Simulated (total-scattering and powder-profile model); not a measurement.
# CsGeBr₃: the same powder, randomly packed and textured

CsGeBr₃ in the monoclinic space group Cm; a = 8.157 Å, b = 8.215 Å, c = 5.728 Å and β = 92.6° (computed by DFT). The lines were simulated for Cu Kα₁ and Kα₂ radiation, once for crystallites that point in all directions alike and once for a sample with a preferred orientation. Lines that stand closer than their width are drawn as one, and each pattern is scaled to its own strongest.

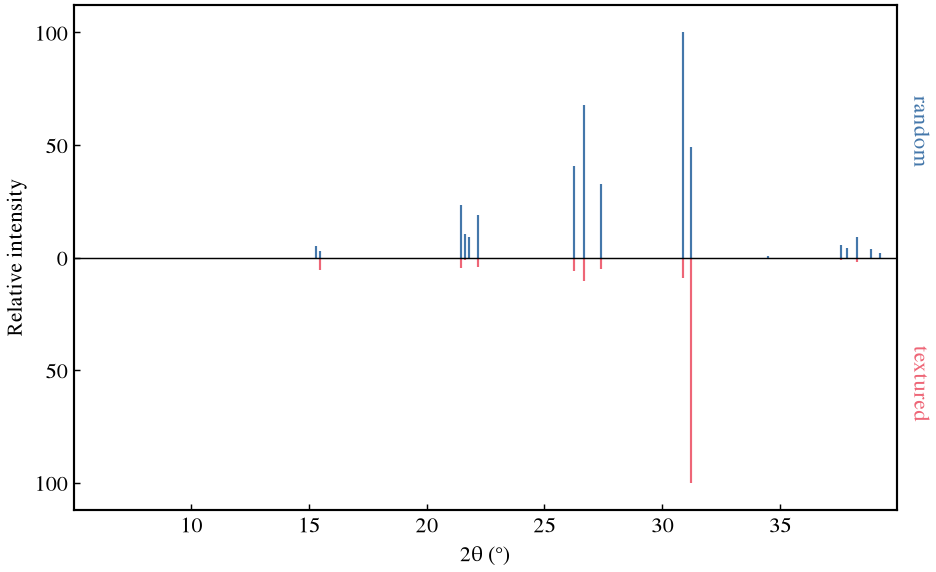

The clearest sign is the peak at 30.9°, (220): 100 % of the strongest in the random powder, 9 % in the textured one. The texture follows the March–Dollase function with parameter 0.5, under 1: crystallites lie mostly with (001) planes parallel to the sample's surface, as plates do, and reflections of planes near to them gain. All lines stay in place. Only the intensities mislead, for instance when they are used to find atomic positions or phase fractions. The run says nothing on whether this crystal structure is the stable one.
